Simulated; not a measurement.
# Charge state −1 of B_i (void) in MgO (Fm-3m)

Aim: the structure, spin and electronic states of B_i (void) in MgO (Fm-3m) with charge −1. The model is a cell of 54 host atoms with 1 B put in.

Method: plane-wave PAW DFT, r2SCAN; relaxation and single points of a defect supercell at fixed charge in a uniform background.

## 1. Set-up

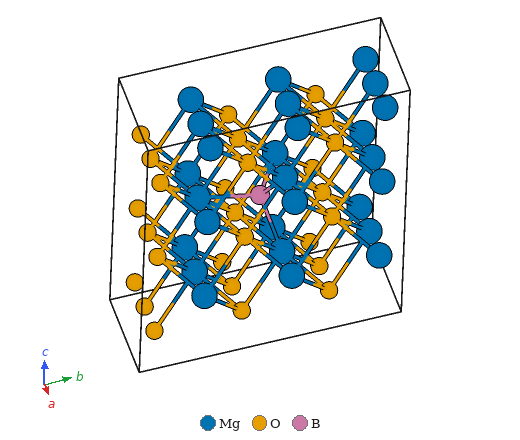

The starting structure, seen slightly off an axis (magnesium blue, oxygen orange, boron pink). Bonds to atoms that aren't drawn are left out.

The cell holds 55 atoms: 27 Mg, 27 O and 1 B. Cell: a = 8.925 Å, b = 8.925 Å, c = 8.925 Å, α = 60.0°, β = 60.0°, γ = 60.0°. It derives from MgO (space group Fm-3m). Nearest the centre at fractional (0.250, 0.250, 0.917): B55 at 0.00 Å, Mg25 at 1.82 Å, O2 at 1.82 Å, Mg19 at 1.82 Å, O24 at 1.82 Å, O12 at 1.82 Å, Mg7 at 1.82 Å, Mg29 at 1.82 Å. The cell carries charge −1.

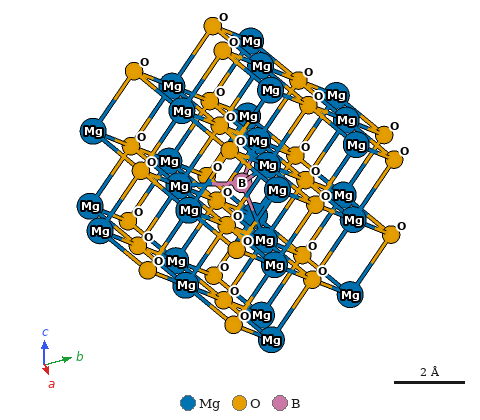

The atoms within 5 Å of the centre.

The host's dielectric constants go in as inputs: 3.24 for the electrons alone, 10.37 with the ions, from a response run on this crystal (DFPT, PBEsol) at that run's own cell.

The cell's shortest repeat is 8.9 Å.

## 2. Relaxing the atoms, r2SCAN

Random displacements of about 0.05 Å break the site symmetry at the start, so that the relaxation can reach a distorted minimum if there is one. Forces are taken at one point at (¼, ¼, ¼). The cell holds 1 electron more than the neutral one, with a uniform background that keeps it neutral on the whole.

qm1.relax/input.yaml

```yaml
crystal:
  lattice:
    - [0.0, 6.31124291, 6.31124291]
    - [6.31124291, 0.0, 6.31124291]
    - [6.31124291, 6.31124291, 0.0]
  atoms:
    - { symbol: Mg, position: [0.0, 0.0, 0.0] }
    - { symbol: O, position: [0.16666667, 0.16666667, 0.16666667] }
    - { symbol: Mg, position: [0.0, 0.0, 0.33333333] }
    - { symbol: O, position: [0.16666667, 0.16666667, 0.5] }
    - { symbol: Mg, position: [0.0, 0.0, 0.66666667] }
    - { symbol: O, position: [0.16666667, 0.16666667, 0.83333333] }
    - { symbol: Mg, position: [0.0, 0.33333333, 0.0] }
    - { symbol: O, position: [0.16666667, 0.5, 0.16666667] }
    - { symbol: Mg, position: [0.0, 0.33333333, 0.33333333] }
    - { symbol: O, position: [0.16666667, 0.5, 0.5] }
    - { symbol: Mg, position: [0.0, 0.33333333, 0.66666667] }
    - { symbol: O, position: [0.16666667, 0.5, 0.83333333] }
    - { symbol: Mg, position: [0.0, 0.66666667, 0.0] }
    - { symbol: O, position: [0.16666667, 0.83333333, 0.16666667] }
    - { symbol: Mg, position: [0.0, 0.66666667, 0.33333333] }
    - { symbol: O, position: [0.16666667, 0.83333333, 0.5] }
    - { symbol: Mg, position: [0.0, 0.66666667, 0.66666667] }
    - { symbol: O, position: [0.16666667, 0.83333333, 0.83333333] }
    - { symbol: Mg, position: [0.33333333, 0.0, 0.0] }
    - { symbol: O, position: [0.5, 0.16666667, 0.16666667] }
    - { symbol: Mg, position: [0.33333333, 0.0, 0.33333333] }
    - { symbol: O, position: [0.5, 0.16666667, 0.5] }
    - { symbol: Mg, position: [0.33333333, 0.0, 0.66666667] }
    - { symbol: O, position: [0.5, 0.16666667, 0.83333333] }
    - { symbol: Mg, position: [0.33333333, 0.33333333, 0.0] }
    - { symbol: O, position: [0.5, 0.5, 0.16666667] }
    - { symbol: Mg, position: [0.33333333, 0.33333333, 0.33333333] }
    - { symbol: O, position: [0.5, 0.5, 0.5] }
    - { symbol: Mg, position: [0.33333333, 0.33333333, 0.66666667] }
    - { symbol: O, position: [0.5, 0.5, 0.83333333] }
    - { symbol: Mg, position: [0.33333333, 0.66666667, 0.0] }
    - { symbol: O, position: [0.5, 0.83333333, 0.16666667] }
    - { symbol: Mg, position: [0.33333333, 0.66666667, 0.33333333] }
    - { symbol: O, position: [0.5, 0.83333333, 0.5] }
    - { symbol: Mg, position: [0.33333333, 0.66666667, 0.66666667] }
    - { symbol: O, position: [0.5, 0.83333333, 0.83333333] }
    - { symbol: Mg, position: [0.66666667, 0.0, 0.0] }
    - { symbol: O, position: [0.83333333, 0.16666667, 0.16666667] }
    - { symbol: Mg, position: [0.66666667, 0.0, 0.33333333] }
    - { symbol: O, position: [0.83333333, 0.16666667, 0.5] }
    - { symbol: Mg, position: [0.66666667, 0.0, 0.66666667] }
    - { symbol: O, position: [0.83333333, 0.16666667, 0.83333333] }
    - { symbol: Mg, position: [0.66666667, 0.33333333, 0.0] }
    - { symbol: O, position: [0.83333333, 0.5, 0.16666667] }
    - { symbol: Mg, position: [0.66666667, 0.33333333, 0.33333333] }
    - { symbol: O, position: [0.83333333, 0.5, 0.5] }
    - { symbol: Mg, position: [0.66666667, 0.33333333, 0.66666667] }
    - { symbol: O, position: [0.83333333, 0.5, 0.83333333] }
    - { symbol: Mg, position: [0.66666667, 0.66666667, 0.0] }
    - { symbol: O, position: [0.83333333, 0.83333333, 0.16666667] }
    - { symbol: Mg, position: [0.66666667, 0.66666667, 0.33333333] }
    - { symbol: O, position: [0.83333333, 0.83333333, 0.5] }
    - { symbol: Mg, position: [0.66666667, 0.66666667, 0.66666667] }
    - { symbol: O, position: [0.83333333, 0.83333333, 0.83333333] }
    - { symbol: B, position: [0.25, 0.25, 0.916667] }
  host:
    repeats: [3, 3, 3]
    atoms:
      - { symbol: Mg, position: [0.0, 0.0, 0.0] }
      - { symbol: O, position: [0.5, 0.5, 0.5] }
total_charge: -1
basis:
  ecutwfc: 500
  xc_grid: 2
hamiltonian:
  xc: r2scan
  pseudopotentials: { kind: paw, paw: { folder: soft_1 } }
kpoints:
  mp_grid: { grid: [1, 1, 1], shift: [0.25, 0.25, 0.25] }
scf:
  occupations: { method: fixed }
  max_iter: 80
output:
  forces: true
  charged_corrections:
    epsilon: 3.24
    static_epsilon: 10.37
    defect_position: [0.25, 0.25, 0.916667]
relax:
  f_tol: 0.02
  max_steps: 80
  random_displacement: { amplitude: 0.05, seed: 2705 }
checkpoint:
  write: "../qm1.relax.run"
  compress: false
  write_wavefunctions: true
  write_every: 100000
```

Run with:

```console
$ dft run input.yaml --threads 4 --pin off --max-ram 7536MiB --backend cpu --events-out ev --progress --plain --runs-dir out
```

Numbers of over 12 decimals in the logs are rounded to 6 here.

The program printed:

```text
[... repeated set-up lines and file paths are left out, and long positions are rounded to six places ...]
Engine: dft, aarch64-unknown-linux-gnu
Pseudopotentials: kind: paw
Pseudopotential: Mg, paw, valence charge 10, recommended cutoff 500 eV (meta_gga), soft_1/Mg.paw
Pseudopotential: O, paw, valence charge 6, recommended cutoff 500 eV (meta_gga), soft_1/O.paw
Pseudopotential: B, paw, valence charge 3, recommended cutoff 500 eV (meta_gga), soft_1/B.paw
Functional definition: r2SCAN
  parameter k0 = 0.174
  parameter k1 = 0.065
  parameter a1 = 4.9479
  exchange = r2scan_x(k0 = k0, k1 = k1, a1 = a1)
  correlation = r2scan_c
Crystal: 55 atoms, lattice volume = 502.776 Å³
Basis set: ecut = 500 eV, 12675 PW (Γ), exchange–correlation on 144×144×144 points (8 copies of the dense FFT grid, shifted against one another)
Bands: 273, of which v1, the nominal top of the filled ones, is band 218 counted from 1 (217 counted from 0)
Symmetry: 1 space group operations
k-points: 1
Non-local potential: Mg, projectors of the file, l = 0: 3, l = 1: 2, l = 2: 1
Non-local potential: O, projectors of the file, l = 0: 2, l = 1: 2, l = 2: 1
Non-local potential: B, projectors of the file, l = 0: 2, l = 1: 2, l = 2: 1
PAW form: soft (Blöchl's): semilocal exchange-correlation on the pseudo side does not see the compensation charge
PAW frozen core: Mg, regenerated for the run's functional (the file was generated under x = pbe(κ = 0.804, μ = 0.219515), c = pbe(β = 0.066725))
PAW frozen core: O, regenerated for the run's functional (the file was generated under x = pbe(κ = 0.804, μ = 0.219515), c = pbe(β = 0.066725))
PAW frozen core: B, regenerated for the run's functional (the file was generated under x = pbe(κ = 0.804, μ = 0.219515), c = pbe(β = 0.066725))
PAW one-centre angular grid: Mg, 302 points (default); XC on 224 Gauss nodes
PAW one-centre angular grid: O, 302 points (default); XC on 160 Gauss nodes
PAW one-centre angular grid: B, 302 points (default); XC on 223 of its mesh's 2233 points in the sphere
Initial density: superposition of atomic densities (chi_scale 0.1, normalization cell, long waves kept (reshape's long-wave potential 0.07 eV rms))
Initial wavefunctions: pseudopotential atomic-orbital guess
Functional: x = r2scan, c = r2scan; τ floored in thin density (d = 2e-4 eV/Å³)
SCF iter   1: F=—  HF=-67569.518805 eV  |F-HF|=—  |Δ(HF+E_count)|=         —  Δρ=8.49e-2  dr2=3.40e1  dr2_τ=2.58e0  ethr=3.10e-3  ⟨swp⟩=5.0  Hψ=788  notcnv=0  defer=53
preconditioner: auto → Resta (q_TF=auto, 2.664 Å⁻¹)  ε∞=3.1  [insulator: Δε(μ)=0.257 eV  Ē_g=16.916 eV  n_scr=168 (ndim 8)  ℏωp=24.6 eV  f_vac=0.000  ε∞_Penn≈3.1]
SCF iter   2: F=—  HF=-67573.786815 eV  |F-HF|=—  |Δ(HF+E_count)|=    4.27e0  Δρ=4.00e-2  dr2=7.60e0  dr2_τ=7.43e-1  ethr=3.10e-3  ⟨swp⟩=5.0  Hψ=492  notcnv=0  defer=53
SCF iter   3: F=—  HF=-67576.225554 eV  |F-HF|=—  |Δ(HF+E_count)|=    2.44e0  Δρ=3.16e-2  dr2=7.30e0  dr2_τ=4.16e-1  ethr=1.74e-3  ⟨swp⟩=2.0  Hψ=377  notcnv=0  defer=52
SCF iter   4: F=—  HF=-67577.068752 eV  |F-HF|=—  |Δ(HF+E_count)|=   8.43e-1  Δρ=1.61e-2  dr2=2.63e0  dr2_τ=9.62e-2  ethr=1.68e-3  ⟨swp⟩=2.0  Hψ=377  notcnv=0  defer=52
SCF iter   5: F=—  HF=-67576.900202 eV  |F-HF|=—  |Δ(HF+E_count)|=   1.69e-1  Δρ=8.88e-3  dr2=7.20e-1  dr2_τ=1.20e-2  ethr=6.04e-4  ⟨swp⟩=2.0  Hψ=293  notcnv=0  defer=53
SCF iter   6: F=—  HF=-67576.913156 eV  |F-HF|=—  |Δ(HF+E_count)|=   1.30e-2  Δρ=9.20e-3  dr2=9.74e-1  dr2_τ=3.11e-2  ethr=1.65e-4  ⟨swp⟩=3.0  Hψ=309  notcnv=0  defer=53
SCF iter   7: F=—  HF=-67576.876291 eV  |F-HF|=—  |Δ(HF+E_count)|=   3.69e-2  Δρ=2.75e-3  dr2=7.49e-2  dr2_τ=1.20e-3  ethr=1.65e-4  ⟨swp⟩=2.0  Hψ=293  notcnv=0  defer=53
SCF iter   8: F=—  HF=-67576.877729 eV  |F-HF|=—  |Δ(HF+E_count)|=   1.44e-3  Δρ=1.74e-3  dr2=2.38e-2  dr2_τ=1.75e-3  ethr=1.72e-5  ⟨swp⟩=3.0  Hψ=309  notcnv=0  defer=53
SCF iter   9: F=—  HF=-67576.877624 eV  |F-HF|=—  |Δ(HF+E_count)|=   1.05e-4  Δρ=1.64e-3  dr2=2.58e-2  dr2_τ=3.29e-4  ethr=5.47e-6  ⟨swp⟩=2.0  Hψ=224  notcnv=0  defer=53
SCF iter  10: F=—  HF=-67576.876476 eV  |F-HF|=—  |Δ(HF+E_count)|=   1.15e-3  Δρ=4.29e-4  dr2=1.64e-3  dr2_τ=1.21e-5  ethr=5.47e-6  ⟨swp⟩=2.0  Hψ=225  notcnv=0  defer=52
SCF iter  11: F=—  HF=-67576.876989 eV  |F-HF|=—  |Δ(HF+E_count)|=   5.13e-4  Δρ=6.09e-5  dr2=1.57e-5  dr2_τ=2.00e-6  ethr=3.76e-7  ⟨swp⟩=2.0  Hψ=265  notcnv=0  defer=51
SCF iter  12: F=-67576.876989 eV  HF=-67576.876990 eV  |F-HF|=9.92e-7  |Δ(HF+E_count)|=   9.89e-7  Δρ=1.87e-5  dr2=1.96e-6  dr2_τ=1.45e-7  ethr=2.29e-9  ⟨swp⟩=4.0  Hψ=821  notcnv=0
SCF 1 converged in 12 iterations: F = -67576.876989 eV  dr2 = 1.96e-6
  greatest PAW one-centre occupation: 1.000 electrons in one spin orbital (limit 2), on the Mg atom at site 18 (counted from 0), in its partial waves of l = 0
relax step   1: F+E_penalty+E_count = -67576.87698934 eV  Δ(F+E_penalty+E_count) = +0.000e0 eV  max|allowed force component| = 4.722e0 eV/Å  Δτ_max = 0.0000 Å  (12 SCF iters, dr2 threshold 1.00e-5 eV, accepted)
[... the SCF cycles and remarks between the steps are left out from here to the last step ...]
relax step   2: F+E_penalty+E_count = -67580.37822742 eV  Δ(F+E_penalty+E_count) = -3.501e0 eV  max|allowed force component| = 3.658e0 eV/Å  Δτ_max = 0.1191 Å  (8 SCF iters, dr2 threshold 1.00e-4 eV, accepted)
relax step   3: F+E_penalty+E_count = -67583.56232359 eV  Δ(F+E_penalty+E_count) = -3.184e0 eV  max|allowed force component| = 4.001e0 eV/Å  Δτ_max = 0.2000 Å  (8 SCF iters, dr2 threshold 1.00e-4 eV, accepted)
relax step   4: F+E_penalty+E_count = -67585.47254468 eV  Δ(F+E_penalty+E_count) = -1.910e0 eV  max|allowed force component| = 1.765e0 eV/Å  Δτ_max = 0.1941 Å  (7 SCF iters, dr2 threshold 1.00e-4 eV, accepted)
relax step   5: F+E_penalty+E_count = -67586.11393429 eV  Δ(F+E_penalty+E_count) = -6.414e-1 eV  max|allowed force component| = 5.599e-1 eV/Å  Δτ_max = 0.2000 Å  (7 SCF iters, dr2 threshold 1.00e-4 eV, accepted)
relax step   6: F+E_penalty+E_count = -67586.22954618 eV  Δ(F+E_penalty+E_count) = -1.156e-1 eV  max|allowed force component| = 4.719e-1 eV/Å  Δτ_max = 0.0453 Å  (5 SCF iters, dr2 threshold 3.16e-5 eV, accepted)
relax step   7: F+E_penalty+E_count = -67586.51449187 eV  Δ(F+E_penalty+E_count) = -2.849e-1 eV  max|allowed force component| = 9.923e-1 eV/Å  Δτ_max = 0.2000 Å  (6 SCF iters, dr2 threshold 2.24e-5 eV, accepted)
relax step   8: F+E_penalty+E_count = -67586.80255971 eV  Δ(F+E_penalty+E_count) = -2.881e-1 eV  max|allowed force component| = 8.692e-1 eV/Å  Δτ_max = 0.1947 Å  (6 SCF iters, dr2 threshold 1.00e-4 eV, accepted)
[...]
relax step  24: F+E_penalty+E_count = -67588.82173239 eV  Δ(F+E_penalty+E_count) = -8.586e-3 eV  max|allowed force component| = 2.254e-1 eV/Å  Δτ_max = 0.0167 Å  (5 SCF iters, dr2 threshold 2.55e-5 eV, accepted)
relax step  25: F+E_penalty+E_count = -67588.83411575 eV  Δ(F+E_penalty+E_count) = -1.238e-2 eV  max|allowed force component| = 3.125e-1 eV/Å  Δτ_max = 0.0209 Å  (5 SCF iters, dr2 threshold 5.08e-5 eV, accepted)
relax step  26: F+E_penalty+E_count = -67588.84747454 eV  Δ(F+E_penalty+E_count) = -1.336e-2 eV  max|allowed force component| = 3.918e-1 eV/Å  Δτ_max = 0.0215 Å  (5 SCF iters, dr2 threshold 9.77e-5 eV, accepted)
relax step  27: F+E_penalty+E_count = -67588.49655346 eV  Δ(F+E_penalty+E_count) = +3.509e-1 eV  max|allowed force component| = 2.425e0 eV/Å  Δτ_max = 0.1963 Å  (6 SCF iters, dr2 threshold 1.00e-4 eV, rejected (line search))
relax step  28: F+E_penalty+E_count = -67588.87245176 eV  Δ(F+E_penalty+E_count) = -2.498e-2 eV  max|allowed force component| = 4.287e-1 eV/Å  Δτ_max = 0.0296 Å  (8 SCF iters, accepted)
relax step  29: F+E_penalty+E_count = -67588.86882377 eV  Δ(F+E_penalty+E_count) = +3.628e-3 eV  max|allowed force component| = 7.883e-1 eV/Å  Δτ_max = 0.0977 Å  (6 SCF iters, dr2 threshold 1.00e-4 eV, rejected (line search))
relax step  30: F+E_penalty+E_count = -67588.90492157 eV  Δ(F+E_penalty+E_count) = -3.247e-2 eV  max|allowed force component| = 2.368e-1 eV/Å  Δτ_max = 0.0476 Å  (8 SCF iters, accepted)
relax step  31: F+E_penalty+E_count = -67588.91250897 eV  Δ(F+E_penalty+E_count) = -7.587e-3 eV  max|allowed force component| = 1.623e-1 eV/Å  Δτ_max = 0.0500 Å  (5 SCF iters, dr2 threshold 1.71e-5 eV, accepted)
relax step  32: F+E_penalty+E_count = -67588.91362085 eV  Δ(F+E_penalty+E_count) = -1.112e-3 eV  max|allowed force component| = 6.537e-2 eV/Å  Δτ_max = 0.0090 Å  (4 SCF iters, dr2 threshold 8.04e-6 eV, accepted)
relax step  33: F+E_penalty+E_count = -67588.91527507 eV  Δ(F+E_penalty+E_count) = -1.654e-3 eV  max|allowed force component| = 3.491e-2 eV/Å  Δτ_max = 0.0099 Å  (5 SCF iters, dr2 threshold 6.93e-7 eV, accepted)
SCF iter   1: F=—  HF=-67588.915044 eV  |F-HF|=—  |Δ(HF+E_count)|=         —  Δρ=4.33e-4  dr2=6.22e-4  dr2_τ=3.18e-3  ethr=1.96e-6  ⟨swp⟩=5.0  Hψ=484  notcnv=0  defer=53
SCF iter   2: F=—  HF=-67588.915063 eV  |F-HF|=—  |Δ(HF+E_count)|=   1.81e-5  Δρ=1.92e-4  dr2=1.00e-4  dr2_τ=9.13e-6  ethr=1.43e-7  ⟨swp⟩=2.0  Hψ=401  notcnv=0  defer=53
SCF iter   3: F=—  HF=-67588.915091 eV  |F-HF|=—  |Δ(HF+E_count)|=   2.86e-5  Δρ=5.48e-5  dr2=8.58e-6  dr2_τ=1.21e-6  ethr=2.30e-8  ⟨swp⟩=2.0  Hψ=443  notcnv=0  defer=46
SCF iter   4: F=—  HF=-67588.915655 eV  |F-HF|=—  |Δ(HF+E_count)|=   5.63e-4  Δρ=1.64e-5  dr2=8.23e-7  dr2_τ=1.28e-7  ethr=1.97e-9  ⟨swp⟩=2.0  Hψ=443  notcnv=0  defer=46
SCF iter   5: F=-67588.915655 eV  HF=-67588.915655 eV  |F-HF|=1.44e-8  |Δ(HF+E_count)|=   2.14e-7  Δρ=4.49e-6  dr2=5.87e-8  dr2_τ=7.70e-9  ethr=2.29e-11  ⟨swp⟩=5.0  Hψ=895  notcnv=0
SCF 34 converged in 5 iterations: F = -67588.915655 eV  dr2 = 5.87e-8
relax step  34: F+E_penalty+E_count = -67588.91565483 eV  Δ(F+E_penalty+E_count) = -3.798e-4 eV  max|allowed force component| = 1.428e-2 eV/Å  Δτ_max = 0.0036 Å  (5 SCF iters, accepted)
NSCF: frozen V_eff on 1 k-points
the band table was solved once a step of the walk had ended and its energy, with any forces and stress, was formed, with the checks that follow a solve (1131 applications of the Hamiltonian). They found nothing against the state; [...]
iter 1 solved again at ethr=1.35e-11 eV; its pass at ethr=3.10e-3 eV (dr2=5.87e-8 eV) is discarded
SCF iter   1: F=—  HF=-67588.915655 eV  |F-HF|=—  |Δ(HF+E_count)|=         —  Δρ=4.49e-6  dr2=5.86e-8  dr2_τ=7.70e-9  ethr=1.35e-11  ⟨swp⟩=1.0  Hψ=758  notcnv=0
SCF iter   2: F=-67588.915655 eV  HF=-67588.915655 eV  |F-HF|=1.22e-8  |Δ(HF+E_count)|=   1.52e-8  Δρ=2.39e-6  dr2=1.70e-8  dr2_τ=1.61e-9  ethr=1.34e-11  ⟨swp⟩=3.0  Hψ=705  notcnv=0
SCF 35 converged in 2 iterations: F = -67588.915655 eV  dr2 = 1.70e-8
NSCF: frozen V_eff on 1 k-points
the band table was solved once a step of the walk had ended and its energy, with any forces and stress, was formed, with the checks that follow a solve (805 applications of the Hamiltonian). They found nothing against the state; [...]
SCF converged after 2 iterations
Free energy (F): -67588.915655 eV
Harris-Foulkes:  -67588.915655 eV  (|F-HF|=1.22e-8)
Internal energy: -67588.915655 eV  (E = F + TS)
E sigma→0 (E₀):  -67588.915655 eV
Fermi energy:    12.522892 eV
--- Per-component energies (eV) ---
  E_band       = -8349.733312
  E_kinetic    = 6694.729845
  E_local      = -45862.305482  (includes V_loc(G=0)·N_el)
  E_nonlocal   = 6675.398169
  E_hartree    = 15288.708177
  E_xc         = -2712.678798
  E_vxc        = -3902.274742  (∫ρ·V_xc dr)
  E_paw        = -12747.351138  (= ΣΔE_a)
  E_vpaw       = -2780.207066  (= ΣTr[D̂ρ^β])
  E_aug_tail   = 0.007322  (compensation charges beyond the density's cutoff)
  E_vtau       = 247.502018  (kinetic-family band-sum trace: ∫τ·v_τ [+ j·A + Jᵃ·Aᵃ] dr)
  E_ewald      = -34923.835280
  E_core_change = -1.588470  (= ΣΔE_core)
  E_smearing   = -0.000000  (= −TS)
  E_closure    = 0.000000  (closes the sum)
  E_deformation_potential = -18.608374  (in the stress; not in F)
  Σ components = -67588.915655   (vs F -67588.915655, Δ=0.00e0)
--- Forces (eV/Å), atoms counted from 1 ---
  atom   1  Mg     0.00589741     0.00007990     0.00213684
  atom   2  O     -0.00074415     0.00337849     0.01393739
  [... 3 atoms left out ...]
  atom   6  O     -0.00761386    -0.00033425     0.00216886
  atom   7  Mg    -0.00171051    -0.00297933     0.00563791
  atom   8  O     -0.00195156    -0.00272152    -0.00245750
  [... 3 atoms left out ...]
  atom  12  O      0.00157397     0.00003873     0.00006881
  [... 6 atoms left out ...]
  atom  19  Mg    -0.00831462     0.00395673     0.00726484
  [... 4 atoms left out ...]
  atom  24  O      0.00199264    -0.00695842    -0.00512575
  atom  25  Mg    -0.00107172     0.00108893    -0.00969802
  [... 3 atoms left out ...]
  atom  29  Mg     0.01029171     0.00065291     0.00073486
  [... 25 atoms left out ...]
  atom  55  B     -0.01064339    -0.00299326    -0.00353646
  max |Σ_I F_I| component: 2.02e-2 eV/Å
--- Charged-cell corrections in eV (Makov–Payne, q = -1.000 e, ε = 10.370) ---
  F (periodic)     = -67588.915655  (uncorrected; the corrections below are reported, never added to it)
  E_corr1          = +0.252188  (monopole, q²α_M/2εL)
  F Makov-Payne    = -67588.663467  (F + E_corr1; no measured alignment; for a localised charge, not one spread in a band: unchecked)
  no potential alignment in this run, which stands beside a crystal: run the host's input off dft write-host-input, and read the two finished runs by dft place-levels (neither reads a slab, a wire or a sheet, whose cell leaves a vacuum)
--- Band table (eV) ---
  k-point 0: bands = ["-67.3374", "-67.3295", "-67.2933", "-67.2842", [... 265 left out ...] "21.5599", "21.6239", "21.6479", "21.7501"]
--- Relaxed structure (34 steps of the walk, 31 accepted, 0 SCFs on fresh bases) ---
  F+E_penalty+E_count = -67588.91565483 eV   max|allowed force component| = 1.428e-2 eV/Å
  atoms:
    - { symbol: Mg, position: [0.003041, 0.002785, -0.016224] }
    - { symbol: O, position: [0.099981, 0.100257, 0.333293] }
    [... 3 atoms left out ...]
    - { symbol: O, position: [0.169725, 0.169657, 0.813054] }
    - { symbol: Mg, position: [0.002840, 0.334586, -0.020721] }
    - { symbol: O, position: [0.169237, 0.514498, 0.160090] }
    [... 3 atoms left out ...]
    - { symbol: O, position: [0.169473, 0.501148, 0.826425] }
    [... 6 atoms left out ...]
    - { symbol: Mg, position: [0.334627, 0.002677, -0.020613] }
    [... 4 atoms left out ...]
    - { symbol: O, position: [0.501277, 0.169252, 0.826588] }
    - { symbol: Mg, position: [0.343195, 0.343123, -0.010246] }
    [... 3 atoms left out ...]
    - { symbol: Mg, position: [0.336604, 0.336253, 0.659509] }
    [... 25 atoms left out ...]
    - { symbol: B, position: [0.173760, 0.173829, 1.150846] }
```

The job ended after 6 min (4 threads of Arm Neoverse V1, shared host; peak memory 1.5 GiB; 23 min of CPU time).

(Continued in part 2 of 2.)

[Logs are printed without paths, hosts, clocks, repeated set-up lines and the standing remarks that a program may print on its own settings, such as how far it seeks lower states.]

[Hosts, paths, dates, database ids (printed as entryN), source tags and the programs' standing remarks are cut or masked in the printed files.]

[A defect's name tells the site on which it was built; relaxed atoms can leave that site.]

[For some hosts the program warned that the k-mesh of the response run may be too coarse for force constants and the static dielectric constant; such warnings are not shown here.]
